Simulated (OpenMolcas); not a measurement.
**Multiconfigurational calculation, with input and output: Ti²⁺**

Ti²⁺, among 6 point charges of −2.2 e at 1.97 Å, trigonal antiprism (D3d), axial distortion 0.83, whose field is part of the energies. Computed at this level: state-averaged CASSCF, active space 2 electrons in the shell 3d, basis ANO-RCC-VDZP, DKH2 scalar Hamiltonian, spin-orbit coupling by RASSI with atomic mean-field integrals (OpenMolcas).

### Input file
```
&GATEWAY
Coord
1

Ti 0.0 0.0 0.0
Basis=ANO-RCC-VDZP
Group=XYZ
NoMove
AngMom=0.0 0.0 0.0
AMFI
XField
3 Angstrom 0
0.000000 1.403429 1.382493 -2.200000
1.215405 -0.701714 1.382493 -2.200000
1.215405 0.701714 -1.382493 -2.200000
&SEWARD
&RASSCF
FileOrb=start.orb
Symmetry=1
Spin=3
nActEl=2 0 0
Inactive=3 6
Ras2=5 0
CIRoot=10 10 1
SDav=10
CIMx=300
Iter=120 100
PrWF=0.3
OrbListing=Nothing
MaxOrb=0
SupSym
1
10 4 5 6 7 8 11 12 13 14 15
0
>>> COPY $Project.JobIph JOB001
&RASSCF
FileOrb=start.orb
Symmetry=1
Spin=1
nActEl=2 0 0
Inactive=3 6
Ras2=5 0
CIRoot=15 15 1
SDav=15
CIMx=300
Iter=120 100
PrWF=0.3
OrbListing=Nothing
MaxOrb=0
SupSym
1
10 4 5 6 7 8 11 12 13 14 15
0
>>> COPY $Project.JobIph JOB002
&RASSI
NrOfJobIphs=2 10 15
1 2 3 4 5 6 7 8 9 10
1 2 3 4 5 6 7 8 9 10 11 12 13 14 15
IphNames
JOB001
JOB002
EJob
SpinOrbit
DIPRint=1.0
SOCoupling=1000.0
Subsets=2
Property=9
'ANGMOM' 1 'ANGMOM' 2 'ANGMOM' 3 'MLTPL  1' 1 'MLTPL  1' 2 'MLTPL  1' 3
'AMFI' 1 'AMFI' 2 'AMFI' 3
SOProperty=3
'ANGMOM' 1 'ANGMOM' 2 'ANGMOM' 3
```

The file start.orb holds starting orbitals from an earlier step. A driver script formed the levels outside the program, from RASSI's spin-orbit matrix and the active-space energies, averaged over the components of each term or state.

Hardware: 1 thread of Arm Neoverse V1, 24 GiB of memory available, shared host.

Launched with:
```bash
OMP_NUM_THREADS=1 MOLCAS_MEM=1689 MOLCAS_PROJECT=a pymolcas a.inp > a.log  # once for each step of the input, in one work folder
```

### Log (extracts)
```
--- SEWARD ---
Basis set label: TI.ANO-RCC...5S4P2D1F.

      Electronic valence basis set:
      ------------------
      Associated Effective Charge  22.000000 au
      Associated Actual Charge     22.000000 au
      Nuclear Model: Point charge

      Shell  nPrim  nBasis  Cartesian Spherical Contaminant
         s      21       5        X
         p      15       4        X
         d      10       2                 X
         f       6       1                 X
                  Relativistic Douglas-Kroll-Hess integrals:
                    - DKH order of Hamiltonian: 2
                    - DKH order of Properties : 0
                  Atomic mean-field integrals
--- RASSCF ---
Wave function specifications:
      -----------------------------

      Number of closed shell electrons          18
      Number of electrons in active shells       2
      Max number of holes in RAS1 space          0
      Max nr of electrons in RAS3 space          0
      Number of inactive orbitals                9
      Number of active orbitals                  5
      Number of secondary orbitals              20
      Spin quantum number                      1.0
      State symmetry                             1
Orbital specifications:
      -----------------------

      Symmetry species                           1   2
                                                ag  au
      Frozen orbitals                            0   0
      Inactive orbitals                          3   6
      Active orbitals                            5   0
      RAS1 orbitals                              0   0
      RAS2 orbitals                              5   0
      RAS3 orbitals                              0   0
      Secondary orbitals                         7  13
      Deleted orbitals                           0   0
      Number of basis functions                 15  19
      Number of CSFs                            10
      Number of root(s) required                10
      Iter CI   SX   CI       RASSCF       Energy    max ROT     max BLB   max BLB  Level Ln srch  Step   QN
          iter iter root      energy       change     param      element    value   shift minimum  type update
 Nr of preliminary CI iterations:   1
        1   1    7    0  -859.14428339    0.00E+00  -1.06E-01*   6  12 2 -9.37E-02*  0.15   0.00    SX    NO
        2   1    7    0  -859.16782226   -2.35E-02*  3.76E-02    5  11 2  2.18E-02*  0.13   0.00    SX    NO
        3   1    6    0  -859.16896810   -1.15E-03* -7.47E-03    6  12 2 -1.27E-02*  0.10   0.00    SX    NO
        4   1    6    0  -859.16905083   -8.27E-05*  4.99E-03    5  11 2  4.68E-03*  0.11   0.00    SX    NO
        5   1    6    0  -859.16906696   -1.61E-05*  1.36E-03    6  12 2 -2.68E-03*  0.10   0.67    QN   YES
        6   1    4    0  -859.16907224   -5.28E-06*  1.17E-04    6  12 2 -1.53E-04*  0.11   1.02    QN   YES
        7   1    4    0  -859.16907226   -2.12E-08* -4.47E-05    6   9 2  2.89E-05   0.11   1.31    QN   YES
        8   1    3    0  -859.16907226   -1.47E-09  -1.86E-06    6   9 2 -1.85E-06   0.11   1.01    QN   YES
      Convergence after  8 iterations
        9   1    3    0  -859.16907226   -5.23E-12  -1.86E-06    6   9 2 -5.47E-07   0.11   1.01    QN   YES
      Natural orbitals and occupation numbers for root  1
      sym 1:   0.998517   0.001483  -0.000000   0.001483   0.998517
      Natural orbitals and occupation numbers for root  2
      sym 1:   0.992100  -0.000000   0.992100   0.007900   0.007900
      Natural orbitals and occupation numbers for root  3
      sym 1:   0.007900   0.000000   0.992100   0.007900   0.992100
::    RASSCF root number  1 Total energy:   -859.27722138
::    RASSCF root number  2 Total energy:   -859.22498490
::    RASSCF root number  3 Total energy:   -859.22498489
::    RASSCF root number  4 Total energy:   -859.20019095
::    RASSCF root number  5 Total energy:   -859.18532197
::    RASSCF root number  6 Total energy:   -859.18532196
::    RASSCF root number  7 Total energy:   -859.18390237
::    RASSCF root number  8 Total energy:   -859.07158261
::    RASSCF root number  9 Total energy:   -859.07158254
::    RASSCF root number 10 Total energy:   -859.06562903
--- RASSCF ---
Wave function specifications:
      -----------------------------

      Number of closed shell electrons          18
      Number of electrons in active shells       2
      Max number of holes in RAS1 space          0
      Max nr of electrons in RAS3 space          0
      Number of inactive orbitals                9
      Number of active orbitals                  5
      Number of secondary orbitals              20
      Spin quantum number                      0.0
      State symmetry                             1
Orbital specifications:
      -----------------------

      Symmetry species                           1   2
                                                ag  au
      Frozen orbitals                            0   0
      Inactive orbitals                          3   6
      Active orbitals                            5   0
      RAS1 orbitals                              0   0
      RAS2 orbitals                              5   0
      RAS3 orbitals                              0   0
      Secondary orbitals                         7  13
      Deleted orbitals                           0   0
      Number of basis functions                 15  19
      Number of CSFs                            15
      Number of root(s) required                15
      Iter CI   SX   CI       RASSCF       Energy    max ROT     max BLB   max BLB  Level Ln srch  Step   QN
          iter iter root      energy       change     param      element    value   shift minimum  type update
 Nr of preliminary CI iterations:   1
        1   1    6    0  -859.11493253    0.00E+00  -2.94E-02    5  12 1 -7.73E-03*  0.10   0.00    SX    NO
        2   1    6    0  -859.11566538   -7.33E-04* -9.37E-03    6  12 2 -1.29E-02*  0.09   0.00    SX    NO
        3   1    6    0  -859.11574445   -7.91E-05*  7.15E-03    6  12 2  4.48E-03*  0.09   0.00    SX    NO
        4   1    6    0  -859.11576451   -2.01E-05* -3.76E-03    4  11 2 -3.30E-03*  0.09   0.00    SX    NO
        5   1    6    0  -859.11577095   -6.44E-06*  1.44E-03    6  12 2  1.78E-03*  0.09   0.63    QN   YES
        6   1    4    0  -859.11577428   -3.33E-06*  3.08E-05    4   8 2  2.14E-05   0.09   1.01    QN   YES
        7   1    3    0  -859.11577428   -1.63E-09   7.86E-06    4   8 2  7.06E-06   0.09   1.28    QN   YES
      Convergence after  7 iterations
        8   1    3    0  -859.11577428   -9.63E-11   7.86E-06    5   7 2  2.28E-07   0.09   1.28    QN   YES
      Natural orbitals and occupation numbers for root  1
      sym 1:   0.999574   0.000567   0.000126   0.999574   0.000158
      Natural orbitals and occupation numbers for root  2
      sym 1:   0.999574   0.000000   0.000440   0.999574   0.000412
      Natural orbitals and occupation numbers for root  3
      sym 1:   0.951913   0.059462   0.018356   0.951914   0.018356
::    RASSCF root number  1 Total energy:   -859.24635144
::    RASSCF root number  2 Total energy:   -859.24635144
::    RASSCF root number  3 Total energy:   -859.23177500
::    RASSCF root number  4 Total energy:   -859.17560563
::    RASSCF root number  5 Total energy:   -859.17560563
::    RASSCF root number  6 Total energy:   -859.14950172
::    RASSCF root number  7 Total energy:   -859.14950171
::    RASSCF root number  8 Total energy:   -859.13762876
::    RASSCF root number  9 Total energy:   -859.13394553
::    RASSCF root number 10 Total energy:   -859.06270928
::    RASSCF root number 11 Total energy:   -859.04061268
::    RASSCF root number 12 Total energy:   -859.04061262
::    RASSCF root number 13 Total energy:   -859.00670968
::    RASSCF root number 14 Total energy:   -859.00670968
::    RASSCF root number 15 Total energy:   -858.93299342
--- RASSI ---
SPIN-FREE ENERGIES:
  (Shifted by EMIN (a.u.) =       -859.2772213789)

 SF State       Relative EMIN(au)   Rel lowest level(eV)    D:o, cm**(-1)      L_eff

     1             0.0000000000        0.0000000000              0.0000         2.2
    11             0.0308699409        0.8400138862           6775.1689         3.7
    12             0.0308699409        0.8400138862           6775.1689         3.7
    13             0.0454463801        1.2366590023           9974.3275         2.0
     2             0.0522364830        1.4214271160          11464.5829         2.9
     3             0.0522364874        1.4214272355          11464.5838         2.9
     4             0.0770304272        2.0961047062          16906.2246         2.9
     5             0.0918994110        2.5007103678          20169.5893         2.6
     6             0.0918994181        2.5007105619          20169.5909         2.6
     7             0.0933190106        2.5393396416          20481.1555         2.4
    14             0.1016157457        2.7651053043          22302.0783         2.8
    15             0.1016157502        2.7651054283          22302.0793         2.8
    16             0.1277196628        3.4754290752          28031.2259         2.7
    17             0.1277196650        3.4754291367          28031.2264         2.7
    18             0.1395926217        3.7985087465          30637.0392         3.7
    19             0.1432758538        3.8987345986          31445.4152         3.9
     8             0.2056387723        5.5957160609          45132.4938         1.6
     9             0.2056388437        5.5957180038          45132.5094         1.6
    10             0.2115923455        5.7577210414          46439.1520         2.6
    20             0.2145120953        5.8371714806          47079.9630         3.5
    21             0.2366086951        6.4384505904          51929.6061         3.7
    22             0.2366087621        6.4384524138          51929.6208         3.7
    23             0.2705117014        7.3609983915          59370.4559         3.2
    24             0.2705117014        7.3609983915          59370.4559         3.2
    25             0.3442279564        9.3669198781          75549.3038         1.8
     Dipole printing threshold changed to   1.00000000E+00
Eigenvalues of complex Hamiltonian:
   -----------------------------------
  (Shifted by EMIN (a.u.) =       -859.2772213789)

 SO State       Relative EMIN(au)   Rel lowest level(eV)    D:o, cm**(-1)     J-value

     1            -0.0000128575        0.0000000000              0.0000         2.2
     2            -0.0000048664        0.0002174494              1.7538         2.0
     3            -0.0000048664        0.0002174495              1.7538         2.0
     4             0.0308628460        0.8401706951           6776.4337         1.6
     5             0.0308628460        0.8401706951           6776.4337         1.6
     6             0.0454474245        1.2370372924           9977.3786         1.8
     7             0.0518813796        1.4121141314          11389.4686         2.5
     8             0.0518813796        1.4121141315          11389.4686         2.5
     9             0.0522201766        1.4213332649          11463.8259         2.6
    10             0.0522201809        1.4213333842          11463.8269         2.6
    11             0.0525693507        1.4308347769          11540.4608         2.5
    12             0.0525754288        1.4310001720          11541.7948         2.5
    13             0.0770151975        2.0960401572          16905.7040         1.6
    14             0.0770151975        2.0960401559          16905.7040         1.6
    15             0.0770388908        2.0966848844          16910.9041         1.8
    16             0.0917877019        2.4980204801          20147.8939         2.5
    17             0.0918031528        2.4984409210          20151.2850         2.6
    18             0.0918888053        2.5007716447          20170.0836         2.7
    19             0.0918888121        2.5007718285          20170.0851         2.7
    20             0.0919904378        2.5035372055          20192.3893         2.6
    21             0.0919904384        2.5035372214          20192.3895         2.6
    22             0.0933391919        2.5402386748          20488.4066         1.5
    23             0.0933391929        2.5402387011          20488.4069         1.5
    24             0.0933434959        2.5403557907          20489.3512         1.8
    25             0.1016467101        2.7662977594          22311.6961         2.2
    26             0.1016467147        2.7662978847          22311.6971         2.2
    27             0.1277285801        3.4760215986          28036.0049         2.0
    28             0.1277285824        3.4760216602          28036.0054         2.0
    29             0.1395945331        3.7989106278          30640.2806         2.8
    30             0.1432784319        3.8991546208          31448.8029         2.8
    31             0.2052902389        5.5865818547          45058.8214         1.4
    32             0.2053911626        5.5893281290          45080.9716         1.5
    33             0.2056133891        5.5953752190          45129.7447         1.7
    34             0.2056134602        5.5953771539          45129.7603         1.7
    35             0.2058839743        5.6027382177          45189.1313         1.5
    36             0.2058839743        5.6027382177          45189.1313         1.5
    37             0.2116132723        5.7586403592          46446.5668         2.7
    38             0.2116132726        5.7586403663          46446.5669         2.7
    39             0.2116308643        5.7591190608          46450.4278         2.9
    40             0.2145715014        5.8391378728          47095.8231         3.5
    41             0.2366187808        6.4390749094          51934.6416         3.6
Weights of the five most important spin-orbit-free states for each spin-orbit state.

 SO State  Total energy (au)           Spin-free states, spin, and weights
 -------------------------------------------------------------------------------------------------------
    1        -0.000013       1 1.0  0.9998   13 0.0  0.0002    2 1.0  0.0000    3 1.0  0.0000    5 1.0  0.0000
    2        -0.000005       1 1.0  0.9999    4 1.0  0.0000    2 1.0  0.0000    5 1.0  0.0000   17 0.0  0.0000
    3        -0.000005       1 1.0  0.9999    4 1.0  0.0000    3 1.0  0.0000    6 1.0  0.0000   16 0.0  0.0000
    4         0.030863      12 0.0  0.9998    4 1.0  0.0001    3 1.0  0.0000    2 1.0  0.0000    7 1.0  0.0000
    5         0.030863      11 0.0  0.9998    4 1.0  0.0001    2 1.0  0.0000    3 1.0  0.0000    7 1.0  0.0000
    6         0.045447      13 0.0  0.9996    1 1.0  0.0002    7 1.0  0.0001    6 1.0  0.0000    5 1.0  0.0000
    7         0.051881       2 1.0  0.4999    3 1.0  0.4998    5 1.0  0.0002   11 0.0  0.0001   17 0.0  0.0000
    8         0.051881       3 1.0  0.4999    2 1.0  0.4998    6 1.0  0.0002   12 0.0  0.0001   16 0.0  0.0000
    9         0.052220       2 1.0  0.9995    4 1.0  0.0002    5 1.0  0.0001    6 1.0  0.0001    7 1.0  0.0001
   10         0.052220       3 1.0  0.9995    4 1.0  0.0002    6 1.0  0.0001    5 1.0  0.0001    7 1.0  0.0001
   11         0.052569       3 1.0  0.4998    2 1.0  0.4998    4 1.0  0.0004   19 0.0  0.0000    5 1.0  0.0000
   12         0.052575       3 1.0  0.4999    2 1.0  0.4999    7 1.0  0.0001    1 1.0  0.0000   18 0.0  0.0000
```

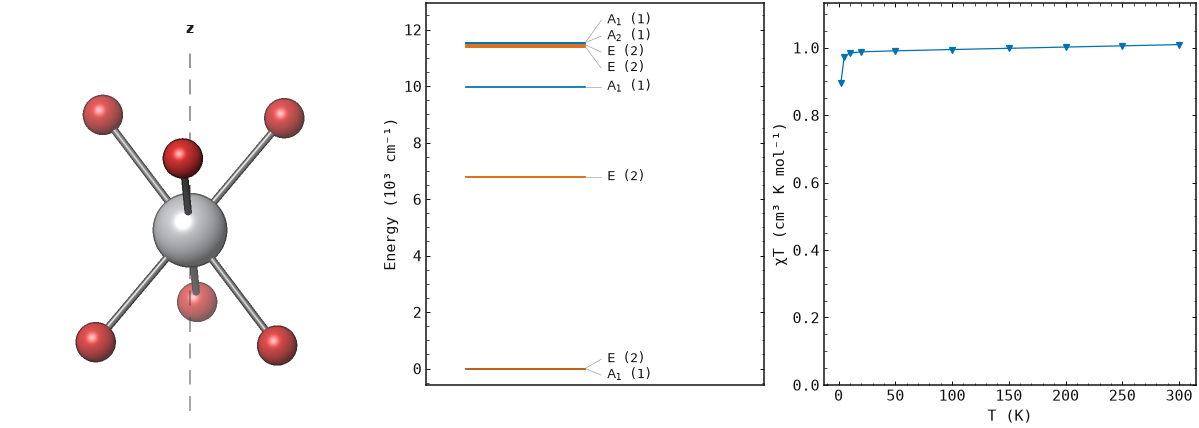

*Ti²⁺ (3d²) among 6 point charges of −2.2 e at 1.97 Å, arranged as: trigonal antiprism (D3d), axial distortion 0.83, with its levels and susceptibility. Labels give the representation in O, Td, D4 or D3 as the site allows (double group for half-integer spin) where it could be assigned and, in brackets, the degeneracy; spin-free states, where drawn, share the zero of the spin-orbit levels. Powder susceptibility by Van Vleck's formula.*

The ground level is A₁, non-degenerate, 100 % from states of spin multiplicity 3. The next level lies at 1.8 cm⁻¹ (E). χT is 0.894 cm³ K mol⁻¹ at 2 K and 1.01 at 300 K, an effective moment of 2.84 μB.

### Key numbers

```tsv
quantity	value
outcome	converged
energy of the lowest spin-free term	−859.27722 hartree
energy of the lowest spin-orbit level	−859.27723 hartree
largest spread among components of a term	0.0 cm⁻¹
wall time	4.8 s
```

### Notes

Without dynamic correlation the splittings between terms come out too large, often by 20 to 50 %. Limits: point charges lack covalency, field too small at true ligand charges.
